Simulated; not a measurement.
# KTeF₅ seen along its three axes

KTeF₅ in the orthorhombic space group Pbcm, a = 4.731 Å, b = 9.331 Å and c = 11.422 Å. This is the relaxed structure, by PBEsol.

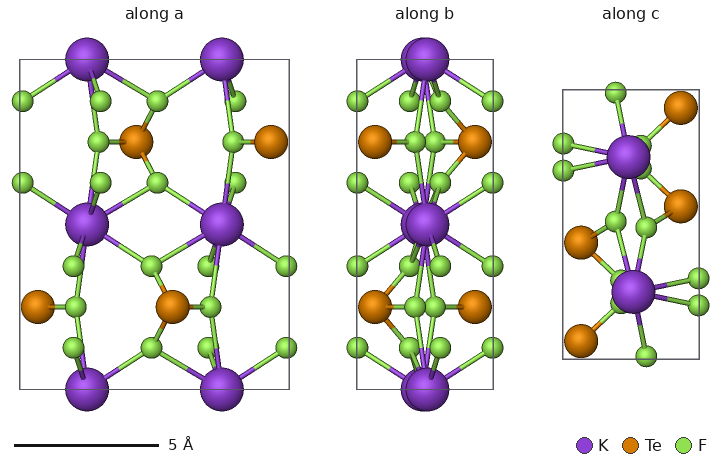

All three outlines are rectangles: b and c (9.33 by 11.42 Å) down a, a and c (4.73 by 11.42 Å) down b and a and b (4.73 by 9.33 Å) down c.

Atoms that lie behind one another merge in such a view: the 30 balls drawn show at 30 places down a, 30 places down b and 18 places down c.

The run says nothing on whether this crystal structure is the stable one.

Run time: 81 s on 4 threads of AMD EPYC 9R45 (Zen 5), shared host (cell relaxation, PBEsol, KTeF5, 28 atoms, k-mesh 6×3×3, cutoff 420 eV).
